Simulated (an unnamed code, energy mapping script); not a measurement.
## EuO: energy mapping under PBE+U (6 eV)

How strongly do the moments of EuO couple under PBE+U (6 eV)? The plan is to run several orders and fit a Heisenberg model.

Program: the unnamed code. Level of theory: PBE with U = 6 eV on Eu f, ortho-atomic projectors; plane waves, U on orthogonalised atomic orbitals unless named otherwise, collinear spin, no spin–orbit coupling. Results are calculated unless marked as measured.

### Step 1. Set-up

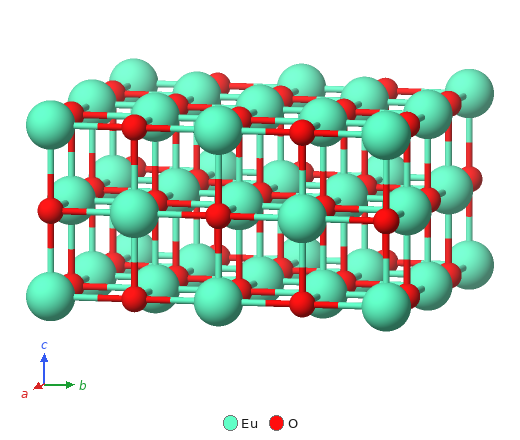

Start, viewed slightly off an axis; europium green, oxygen red. 2×2×1 cells are drawn. This picture shows the conventional cell, with its axes. Some periodic images of atoms are drawn too.

A Hubbard U penalises fractional filling of the shell. It raises the cost of virtual hops to the neighbours, so couplings that rest on such hops usually weaken.

### Step 2. Which atoms carry moments

One run in the crystal's own cell, under PBE with U = 5.7 eV on Eu f, ortho-atomic projectors, shows which elements keep a moment. Transition or f elements with 0.3 μB or more enter the spin model; moments induced on other atoms do not.

Input file input.yaml:

```yaml
crystal:
  lattice:
    - [0.0, 2.57195, 2.57195]
    - [2.57195, 0.0, 2.57195]
    - [2.57195, 2.57195, 0.0]
  atoms:
    - { symbol: Eu, position: [0.0, 0.0, 0.0], spin: 7.0 }
    - { symbol: O, position: [0.5, 0.5, 0.5] }
magnetization:
  spin_polarized: true
kpoints:
  mp_grid: { grid: [9, 9, 9] }
hamiltonian:
  xc: pbe
  hubbard:
    sites: [{ species: Eu, l: f, u_eff: 5.7 }]
    projectors: ortho-atomic
scf:
  occupations: { method: fermi_dirac, width: 0.05 }
output:
  eigenvalues: true
```

Run with:

```
$ dft run input.yaml --threads 4 --pin off --max-ram 8192MiB --backend cpu --events-out ev --progress --plain --runs-dir out
```

Numbers of over 12 decimals in the logs are rounded to 6 here.

The program printed:

```text
Engine: dft, aarch64-unknown-linux-gnu
Pseudopotentials: kind: paw
Pseudopotential: Eu, paw, valence charge 17, recommended cutoff 420 eV (normal), Eu.paw
Pseudopotential: O, paw, valence charge 6, recommended cutoff 420 eV (normal), O.paw
Functional definition: PBE
  parameter kappa = 0.804
  parameter beta = 0.066725
  exchange = pbe_x(kappa = kappa, mu = beta*pi^2/3)
  correlation = pbe_c(beta = beta)
Crystal: 2 atoms, lattice volume = 34.027 Å³
Basis set: ecut = 420 eV, 645 PW (Γ)
Bands: 22, of which v1, the nominal top of the filled ones, is band 12 counted from 1 (11 counted from 0)
Symmetry: 48 space group operations
Space group: Fm-3m (ITA 225), of the structure as read, at distance tolerance 3.2e-5 Å
Magnetic group: BNS 225.116 (UNI 1618), of the structure as read, at distance tolerance 3.2e-5 Å
k-points: 35 of 729
Non-local potential: Eu, projectors of the file, l = 0: 3, l = 1: 2, l = 2: 2, l = 3: 3
Non-local potential: O, projectors of the file, l = 0: 2, l = 1: 2, l = 2: 1
PAW form: soft (Blöchl's): semilocal exchange-correlation on the pseudo side does not see the compensation charge
PAW one-centre angular grid: Eu, 590 points (default); XC on 64 Gauss nodes
PAW one-centre angular grid: O, 110 points (default); XC on 64 Gauss nodes
Initial density: superposition of atomic densities (chi_scale 0.1, normalization cell)
Initial wavefunctions: pseudopotential atomic-orbital guess
Functional: x = pbe(κ = 0.804, μ = 0.219515), c = pbe(β = 0.066725)
SCF iter   1: F=—  HF=-9336.429611 eV  |F-HF|=—  |Δ(HF+E_count)|=         —  Δρ=7.91e-2 (↑7.91e-2 ↓7.14e-2)  dr2=6.34e0  dr2_m=4.39e-1  M=6.971 μB ∫|m|=7.028 μB  β_m=0.30  ethr=3.10e-3  ⟨swp⟩=5.6  Hψ=6763  notcnv=0  defer=9
preconditioner: auto → Kerker (q_TF=auto, 2.556 Å⁻¹)  [metal: Δε(μ)=0.117 eV  Ē_g=16.682 eV  σ=0.050 eV  W_gap=0.49  n_scr=14 (ndim 8)  ℏωp=29.2 eV  f_vac=0.000  D(μ)=0.14/eV (n_scr^D=0)]
spin=Collinear: Kerker preconditioning applied to the charge; magnetization (m = ρ↑ − ρ↓) channel mixes plain (no charge-response kernel on spin).
SCF iter   2: F=—  HF=-9335.624092 eV  |F-HF|=—  |Δ(HF+E_count)|=   8.06e-1  Δρ=4.42e-2 (↑4.42e-2 ↓3.81e-2)  dr2=1.70e0  dr2_m=2.10e-1  M=6.987 μB ∫|m|=7.086 μB  β_m=0.44  ethr=3.10e-3  ⟨swp⟩=2.8  Hψ=3502  notcnv=0
SCF iter   3: F=—  HF=-9336.214335 eV  |F-HF|=—  |Δ(HF+E_count)|=   5.90e-1  Δρ=2.55e-2 (↑2.55e-2 ↓1.54e-2)  dr2=3.43e-1  dr2_m=4.26e-2  M=7.000 μB ∫|m|=7.161 μB  β_m=0.72  ethr=3.10e-3  ⟨swp⟩=3.0  Hψ=2977  notcnv=0
SCF iter   4: F=—  HF=-9336.516378 eV  |F-HF|=—  |Δ(HF+E_count)|=   3.02e-1  Δρ=8.28e-3 (↑8.28e-3 ↓5.68e-3)  dr2=4.79e-2  dr2_m=4.20e-3  M=7.000 μB ∫|m|=7.182 μB  β_m=0.71  ethr=1.49e-3  ⟨swp⟩=2.6  Hψ=3591  notcnv=0
[...]
preconditioner: auto → none  [insulator: Δε(μ)=0.232 eV  Ē_g=15.897 eV  σ=0.050 eV  W_gap=0.81  n_scr=14 (ndim 8)  ℏωp=29.2 eV  f_vac=0.000  D(μ)=0.03/eV (n_scr^D=0)  ε∞_Penn≈4.4]
SCF iter   2: F=—  HF=-9336.536804 eV  |F-HF|=—  |Δ(HF+E_count)|=   7.66e-5  Δρ=6.94e-4 (↑6.94e-4 ↓1.53e-4)  dr2=2.06e-4  dr2_m=2.62e-5  M=7.000 μB ∫|m|=7.193 μB  β_m=0.30  ethr=3.04e-8  ⟨swp⟩=3.0  Hψ=3215  notcnv=0
SCF iter   3: F=—  HF=-9336.536728 eV  |F-HF|=—  |Δ(HF+E_count)|=   7.62e-5  Δρ=1.12e-4 (↑1.12e-4 ↓8.86e-5)  dr2=8.80e-6  dr2_m=8.25e-7  M=7.000 μB ∫|m|=7.192 μB  β_m=0.29  ethr=3.04e-8  ⟨swp⟩=2.6  Hψ=2909  notcnv=0
SCF iter   4: F=—  HF=-9336.536727 eV  |F-HF|=—  |Δ(HF+E_count)|=   1.72e-6  Δρ=3.47e-5 (↑3.47e-5 ↓2.29e-5)  dr2=1.69e-7  dr2_m=1.80e-7  M=7.000 μB ∫|m|=7.193 μB  β_m=0.29  ethr=3.04e-8  ⟨swp⟩=2.4  Hψ=2073  notcnv=0
SCF iter   5: F=—  HF=-9336.536727 eV  |F-HF|=—  |Δ(HF+E_count)|=   1.17e-7  Δρ=2.96e-5 (↑2.96e-5 ↓1.99e-5)  dr2=6.70e-8  dr2_m=1.43e-7  M=7.000 μB ∫|m|=7.193 μB  β_m=0.64  ethr=4.35e-10  ⟨swp⟩=4.2  Hψ=4734  notcnv=0
SCF iter   6: F=-9336.536727 eV  HF=-9336.536727 eV  |F-HF|=1.11e-8  |Δ(HF+E_count)|=   2.21e-7  Δρ=6.47e-6 (↑6.47e-6 ↓5.91e-6)  dr2=2.54e-9  dr2_m=9.67e-9  M=7.000 μB ∫|m|=7.193 μB  ethr=2.91e-10  ⟨swp⟩=4.2  Hψ=5013  notcnv=0
SCF 1 converged in 6 iterations: F = -9336.536727 eV  dr2 = 2.54e-9
[...]
SCF converged after 15 iterations (9 of them in the search for the orbital order of the open f shells)
Magnetization: 7.0000 μB (15.0000 up, 8.0000 down)
Absolute magnetization: 7.1927 μB (∫|ρ↑−ρ↓|, with the PAW one-centre terms)
Spin contamination: 0.0134 ħ² per cell (⟨S²⟩ above its minimum at these occupations)
Per-site moments (μB) at R_I (Å): [(6.758588, 1.060929), (-0.083876, 1.060929)]
Free energy (F): -9336.536727 eV
Harris-Foulkes:  -9336.536727 eV  (|F-HF|=1.11e-8)
Internal energy: -9336.536287 eV  (E = F + TS)
E sigma→0 (E₀):  -9336.536507 eV
Entropy (-TS):   -0.000440 eV (-0.220 meV/atom)
Fermi energy:    12.971330 eV
--- Per-component energies (eV) ---
  E_band       = 55.742619
  E_kinetic    = 527.498592
  E_local      = -1967.833885  (includes V_loc(G=0)·N_el)
  E_nonlocal   = 527.371404
  E_hartree    = 774.161281
  E_xc         = -252.391114
  E_vxc        = -298.885175  (∫ρ·V_xc dr)
  E_hubbard    = 0.256049  (on-site DFT+U / exact-exchange correction)
  E_vhub       = -19.289064  (the Hubbard potential's part of the band-sum identity)
  E_paw        = -6548.806105  (= ΣΔE_a)
  E_vpaw       = -261.444836  (= ΣTr[D̂ρ^β])
  E_aug_tail   = 0.002409  (compensation charges beyond the density's cutoff)
  E_ewald      = -2396.794917
  E_smearing   = -0.000440  (= −TS)
  E_closure    = -0.000000  (closes the sum)
  Σ components = -9336.536727   (vs F -9336.536727, Δ=0.00e0)
--- Band table (eV; the first three rows and the last of 70) ---
  k-point 0 ↑: bands = [... 8 lower, 11.7139, 12.1580, 12.1580, 12.1580, 12.8667, 12.8667, 12.8667, 13.9045, ... 6 higher]
  k-point 1 ↑: bands = [... 8 lower, 11.7281, 12.1156, 12.1156, 12.1591, 12.6516, 12.7244, 12.7244, 14.5542, ... 6 higher]
  k-point 2 ↑: bands = [... 8 lower, 11.7709, 12.0255, 12.0255, 12.1619, 12.3775, 12.4504, 12.4504, 15.8975, ... 6 higher]
  k-point 34 ↓: bands = [... 8 lower, 16.2073, 17.2780, 19.5914, 21.7525, 21.9133, 22.0287, 22.4326, 22.4630, ... 6 higher]
Occupation matrices written to <dir>
```

The job ended after 3.5 s (4 threads of Arm Neoverse V1, shared host; peak memory 0.38 GiB; 11 s of CPU time).

The column dr2 measures how far the density is from self-consistency, as an energy; F and HF (Harris–Foulkes) agree once it is small.

Spin moment in the sphere by atom:

```
atom  spin moment in the sphere (μB)
 Eu1                            6.76
  O2                           -0.08
```

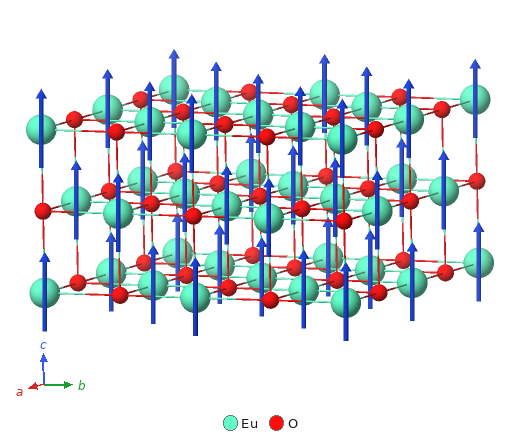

Spin moment in the sphere as arrows, the longest 6.76 μB. Up and down stand for the sign. Arrows give size and sign along the axis of quantisation, drawn up and down the page. 2×2×1 conventional cells are drawn. Some periodic images of atoms are drawn too.

The run ends ferromagnetic; Eu carries the moments.

### Step 3. A run to fix the orbital filling

A corrected shell can settle in several orbital fillings. One parallel run, with an occupation width a fifth wider than the orders use, therefore is to supply the occupation matrices. All orders start from them.

input.yaml, the sections that differ from step 2:

```yaml
kpoints:
  mp_grid: { grid: [7, 7, 7] }
hamiltonian:
  xc: pbe
  hubbard:
    sites: [{ species: Eu, l: f, u_eff: 6.0 }]
    projectors: ortho-atomic
scf:
  occupations: { method: fermi_dirac, width: 0.06 }
# crystal, magnetization, output: as in step 2
```

The program printed:

```text
[...]
Crystal: 2 atoms, lattice volume = 34.027 Å³
Basis set: ecut = 420 eV, 645 PW (Γ)
Bands: 22, of which v1, the nominal top of the filled ones, is band 12 counted from 1 (11 counted from 0)
Symmetry: 48 space group operations
[...]
k-points: 20 of 343
[...]
SCF iter   1: F=—  HF=-9336.376444 eV  |F-HF|=—  |Δ(HF+E_count)|=         —  Δρ=8.01e-2 (↑8.01e-2 ↓7.14e-2)  dr2=6.39e0  dr2_m=4.47e-1  M=6.969 μB ∫|m|=7.026 μB  β_m=0.30  ethr=3.10e-3  ⟨swp⟩=5.5  Hψ=3863  notcnv=0  defer=8
[...]
SCF iter   6: F=-9336.523220 eV  HF=-9336.523220 eV  |F-HF|=4.08e-8  |Δ(HF+E_count)|=   2.43e-7  Δρ=1.27e-5 (↑1.27e-5 ↓9.28e-6)  dr2=1.47e-8  dr2_m=2.60e-8  M=7.000 μB ∫|m|=7.191 μB  ethr=3.74e-10  ⟨swp⟩=4.0  Hψ=2755  notcnv=0
SCF 1 converged in 6 iterations: F = -9336.523220 eV  dr2 = 1.47e-8
[...]
SCF converged after 14 iterations (8 of them in the search for the orbital order of the open f shells)
Magnetization: 7.0000 μB (15.0000 up, 8.0000 down)
Absolute magnetization: 7.1907 μB (∫|ρ↑−ρ↓|, with the PAW one-centre terms)
[...]
Per-site moments (μB) at R_I (Å): [(6.762457, 1.060929), (-0.083033, 1.060929)]
Free energy (F): -9336.523220 eV
[...]
Internal energy: -9336.522684 eV  (E = F + TS)
E sigma→0 (E₀):  -9336.522952 eV
Entropy (-TS):   -0.000537 eV (-0.268 meV/atom)
Fermi energy:    12.954055 eV
[...]
--- Band table (eV; the first three rows and the last of 40) ---
  k-point 0 ↑: bands = [... 8 lower, 11.5991, 12.0446, 12.0446, 12.0446, 12.7893, 12.7893, 12.7893, 13.9140, ... 6 higher]
  k-point 1 ↑: bands = [... 8 lower, 11.6243, 11.9790, 11.9790, 12.0464, 12.4770, 12.5622, 12.5622, 14.9100, ... 6 higher]
  k-point 2 ↑: bands = [... 8 lower, 11.6922, 11.8608, 11.8608, 12.0504, 12.1613, 12.2124, 12.2124, 16.1328, ... 6 higher]
  k-point 19 ↓: bands = [... 8 lower, 16.2215, 17.3974, 19.6855, 21.5368, 22.0179, 22.1716, 22.6145, 22.6365, ... 6 higher]
Occupation matrices written to <dir>
```

The job ended after 2 s (4 threads; peak memory 0.35 GiB).

Numbers from this step:

- final state: ferromagnetic
- electrons in the corrected shells: 6.952 e
- largest moment: 6.762 μB

### Step 4. Order 1: parallel, cell A of 4 atoms

Each cell gets its own parallel run on the same mesh, so that most of the mesh error cancels in the differences.

Input file input.yaml:

```yaml
crystal:
  lattice:
    - [0.0, -2.57195, -2.57195]
    - [-2.57195, 0.0, -2.57195]
    - [2.57195, 2.57195, -5.1439]
  atoms:
    - { symbol: Eu, position: [0.5, 0.5, 0.5], spin: 7.0 }
    - { symbol: Eu, position: [0.0, 0.0, 0.0], spin: 7.0 }
    - { symbol: O, position: [0.75, 0.75, 0.75] }
    - { symbol: O, position: [0.25, 0.25, 0.25] }
magnetization:
  spin_polarized: true
kpoints:
  mp_grid: { grid: [6, 6, 6] }
hamiltonian:
  xc: pbe
  hubbard:
    sites:
      - { species: Eu, l: f, u_eff: 6.0 }
      - { site: 0, l: f, u_eff: 6.0, starting_ns: [{ spin: up, occupation_matrix: eu1_major }, { spin: down, occupation_matrix: eu1_minor }] }
      - { site: 1, l: f, u_eff: 6.0, starting_ns: [{ spin: up, occupation_matrix: eu1_major }, { spin: down, occupation_matrix: eu1_minor }] }
    projectors: ortho-atomic
    occupation_matrices:
      eu1_major:
        matrix:
          - [0.989, 0.0, 0.0, 0.0, 0.0, 0.0, 0.0]
          - [0.0, 0.992, 0.0, 0.0, 0.0, 0.002, 0.0]
          - [0.0, 0.0, 0.992, 0.0, 0.0, 0.0, -0.002]
          - [0.0, 0.0, 0.0, 0.993, 0.0, 0.0, 0.0]
          - [0.0, 0.0, 0.0, 0.0, 0.986, 0.0, 0.0]
          - [0.0, 0.002, 0.0, 0.0, 0.0, 0.991, 0.0]
          - [0.0, 0.0, -0.002, 0.0, 0.0, 0.0, 0.991]
      eu1_minor:
        matrix:
          - [0.005, 0.0, 0.0, 0.0, 0.0, 0.0, 0.0]
          - [0.0, 0.003, 0.0, 0.0, 0.0, -0.001, 0.0]
          - [0.0, 0.0, 0.003, 0.0, 0.0, 0.0, 0.001]
          - [0.0, 0.0, 0.0, 0.002, 0.0, 0.0, 0.0]
          - [0.0, 0.0, 0.0, 0.0, 0.001, 0.0, 0.0]
          - [0.0, -0.001, 0.0, 0.0, 0.0, 0.003, 0.0]
          - [0.0, 0.0, 0.001, 0.0, 0.0, 0.0, 0.003]
scf:
  occupations: { method: fermi_dirac, width: 0.05 }
output:
  eigenvalues: true
  write_density: true
  write_potential: true
  elf: true
  volumetric_format: npy
```

The program printed:

```text
Warning: crystal.symmetry: narrowed to the stabiliser of the occupation matrices — unitary ops 24 → 8; lowered by the specified shells (site 0, l: f), (site 1, l: f); largest admitted image defect 1.3e-15, smallest excluded 1.0e-3 — at a rounding scale rather than a splitting's, so precision (not physics) most likely lowered the group: (i) a fixed point transcribed at too few decimals — re-emit the block at full precision (to 7 decimals or more, rounded to nearest) from a symmetrised source (a converged report's `n_mat` / `n_mat_spinor`) (of a frozen-density pass: in the run whose state it reads); [rest of the remark cut]
[...]
Crystal: 4 atoms, lattice volume = 68.053 Å³
Basis set: ecut = 420 eV, 1297 PW (Γ)
Bands: 36, of which v1, the nominal top of the filled ones, is band 23 counted from 1 (22 counted from 0)
Symmetry: 8 space group operations
k-points: 68 of 216
[...]
Starting moments: Σ|m| = 14 μB on 2 of 4 sites
[...]
SCF iter   1: F=—  HF=-18671.383203 eV  |F-HF|=—  |Δ(HF+E_count)|=         —  Δρ=3.52e-1 (↑3.52e-1 ↓2.74e-1)  dr2=1.45e1  dr2_m=5.89e1  M=14.000 μB ∫|m|=14.406 μB  β_m=1.00  ethr=3.10e-3  ⟨swp⟩=5.2  Hψ=17187  notcnv=0  defer=2
[...]
spin=Collinear: Resta preconditioning applied to the charge; magnetization (m = ρ↑ − ρ↓) channel mixes plain (no charge-response kernel on spin).
SCF iter   2: F=—  HF=-18655.847060 eV  |F-HF|=—  |Δ(HF+E_count)|=    1.55e1  Δρ=6.38e-2 (↑6.38e-2 ↓3.34e-2)  dr2=2.79e0  dr2_m=1.05e0  M=14.000 μB ∫|m|=14.362 μB  β_m=1.00  ethr=3.10e-3  ⟨swp⟩=3.5  Hψ=13624  notcnv=0  defer=283
[...]
SCF iter   8: F=—  HF=-18672.722393 eV  |F-HF|=—  |Δ(HF+E_count)|=   3.40e-1  Δρ=4.87e-3 (↑4.55e-3 ↓4.87e-3)  dr2=8.86e-5  dr2_m=1.38e-2  M=14.000 μB ∫|m|=14.371 μB  β_m=0.30  ethr=5.22e-7  ⟨swp⟩=3.3  Hψ=11363  notcnv=0  defer=319
[...]
spin-set hold released at iteration 8 (site moments contracting): the magnetisation degrees of freedom join the quasi-Newton model from the next iteration; the mixer history was flushed
SCF iter   9: F=—  HF=-18672.883011 eV  |F-HF|=—  |Δ(HF+E_count)|=   1.61e-1  Δρ=4.02e-3 (↑3.76e-3 ↓4.02e-3)  dr2=5.09e-5  dr2_m=9.42e-3  M=14.000 μB ∫|m|=14.372 μB  β_m=0.64  ethr=1.93e-7  ⟨swp⟩=3.2  Hψ=12006  notcnv=0  defer=322
[...]
SCF iter  15: F=-18673.045989 eV  HF=-18673.045989 eV  |F-HF|=3.70e-9  |Δ(HF+E_count)|=   4.39e-8  Δρ=4.82e-6 (↑4.82e-6 ↓1.76e-6)  dr2=8.19e-9  dr2_m=6.10e-9  M=14.000 μB ∫|m|=14.382 μB  ethr=2.17e-10  ⟨swp⟩=11.5  Hψ=21946  notcnv=0
SCF 1 converged in 15 iterations: F = -18673.045989 eV  dr2 = 8.19e-9
[...]
SCF converged after 15 iterations
Magnetization: 14.0000 μB (30.0000 up, 16.0000 down)
Absolute magnetization: 14.3823 μB (∫|ρ↑−ρ↓|, with the PAW one-centre terms)
[...]
Per-site moments (μB) at R_I (Å): [(6.762296, 1.060929), (6.762296, 1.060929), (-0.083251, 1.060929), (-0.083251, 1.060929)]
Free energy (F): -18673.045989 eV
[...]
Internal energy: -18673.045147 eV  (E = F + TS)
E sigma→0 (E₀):  -18673.045568 eV
Entropy (-TS):   -0.000842 eV (-0.210 meV/atom)
Fermi energy:    12.900003 eV
[...]
--- Specified on-site occupations, and those of the state reported ---
  electrons in the specified blocks: 13.9080 specified, 13.9030 found
  site 0 (l=f) ↓: largest change of an orbital's occupation 0.0009; electrons 0.0200 specified, 0.0188 found; spectral distance 0.0015
[...]
site 0 (l=f) ↑: largest change of an orbital's occupation 0.0008; electrons 6.9340 specified, 6.9327 found; spectral distance 0.0012
[...]
--- Band table (eV; the first three rows and the last of 136) ---
  k-point 0 ↑: bands = [... 19 lower, 11.7664, 12.0112, 12.0112, 12.0361, 12.0422, 12.0437, 12.0437, 12.0518, ... 9 higher]
  k-point 1 ↑: bands = [... 19 lower, 11.7823, 12.0190, 12.0190, 12.0392, 12.0392, 12.0428, 12.0478, 12.0511, ... 9 higher]
  k-point 2 ↑: bands = [... 19 lower, 11.8261, 11.9589, 11.9589, 12.0446, 12.0494, 12.1012, 12.1287, 12.1287, ... 9 higher]
  k-point 67 ↓: bands = [... 19 lower, 18.4404, 20.0885, 20.0885, 20.5673, 20.5673, 21.9208, 21.9208, 22.1688, ... 9 higher]
Occupation matrices written to <dir>
```

Run time: 9.6 s. Hardware: 4 threads; peak memory 0.58 GiB.

Spin moment in the sphere by atom:

```
atom  spin moment in the sphere (μB)
 Eu1                            6.76
 Eu2                            6.76
  O3                           -0.08
  O4                           -0.08
```

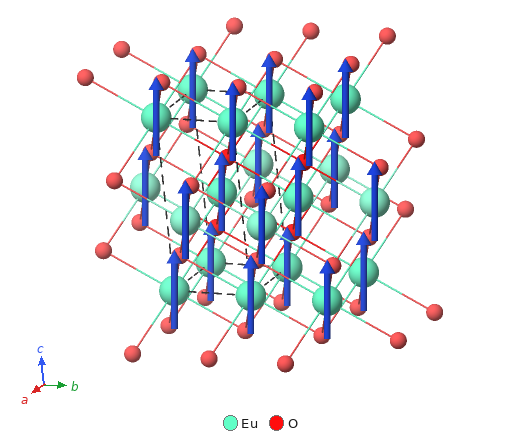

Spin moment in the sphere as arrows, the longest 6.76 μB. Up and down stand for the sign. Arrows give size and sign along the axis of quantisation, drawn up and down the page. 1×2×1 cells are drawn. Some periodic images of atoms are drawn too.

The run ends ferromagnetic.

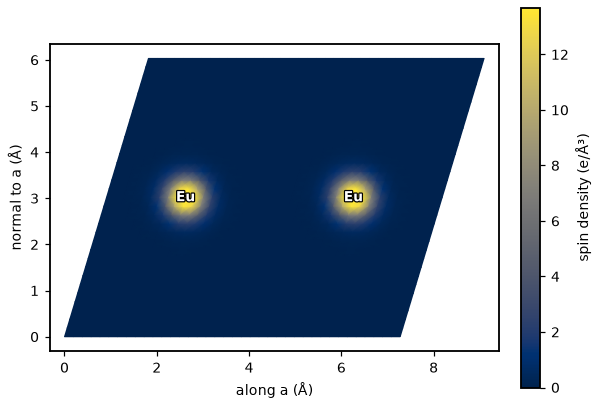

Spin density in the ac plane at fractional y = 0.000, with atoms of Eu within 0.2 Å of it. The map starts off the cell's origin, so that atoms lie inside it.

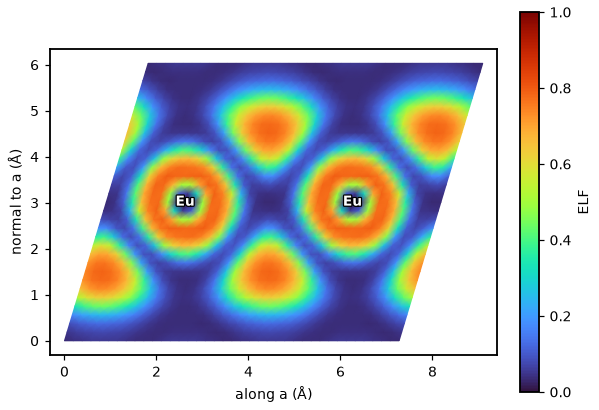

ELF in the ac plane at fractional y = 0.000, with atoms of Eu within 0.2 Å of it. It is the smooth field of the valence electrons, not physical close to the nuclei. The map starts off the cell's origin, so that atoms lie inside it.

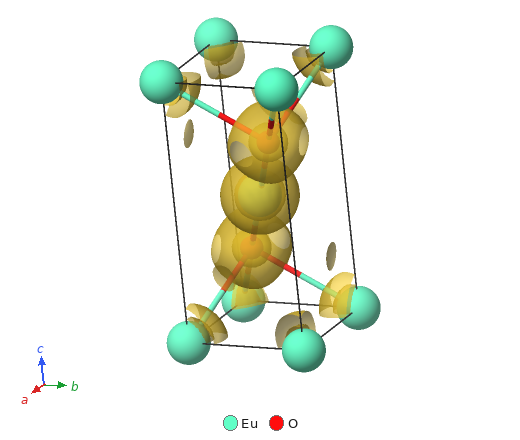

Surface of ELF = 0.75. Bonds to atoms that aren't drawn are left out.

(Continued in part 2 of 2.)

[Logs and program files are shortened in this print: banners, set-up blocks, solver, clock and traceback lines can be left out without a mark of their own.]

[Logs are printed without paths, hosts, clocks, repeated set-up lines and the standing remarks that a program may print on its own settings, such as how far it seeks lower states.]

[Hosts, paths, dates, database ids (printed as entryN), source tags and the programs' standing remarks are cut or masked in the printed files.]

[Where a cell is said to come from a database of computed structures, the database is the Materials Project.]
